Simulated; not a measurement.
# Atoms in RbBr

RbBr (space group Fm3̄m, No. 225), a = 6.923 Å. The picture shows the structure after relaxing cell and atoms with r²SCAN.

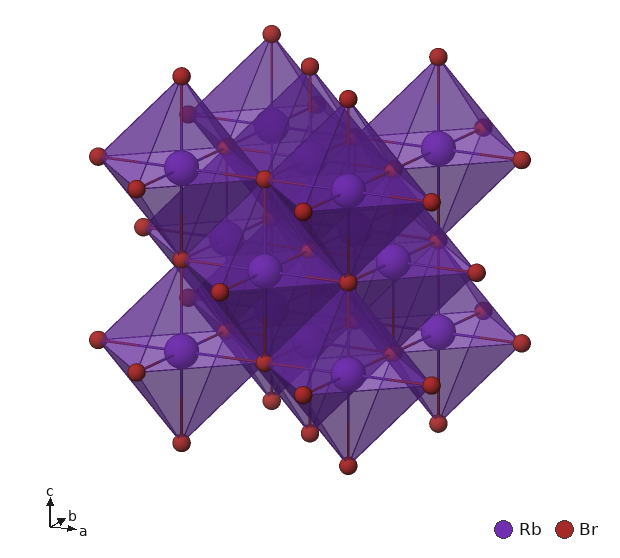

The Rb atoms sit inside the shaded polyhedra. The frame is the conventional cell. Atoms beyond the cell are drawn where they complete the neighbours of those inside.

Around each Rb lie six Br, at the corners of a regular octahedron, 3.46 Å away. The RbBr₆ octahedra share edges and corners with one another. Each Br is bound to six Rb. The bonds link all atoms into one three-dimensional net.

With 4 formula units in a cell of 331.9 Å³ the density is 3.31 g/cm³.

Cost of the run (cell relaxation, r2SCAN, RbBr, 2 atoms, k-mesh 6×6×6, cutoff 500 eV): 4 s of wall time on 4 threads of Arm Neoverse V1, shared host.
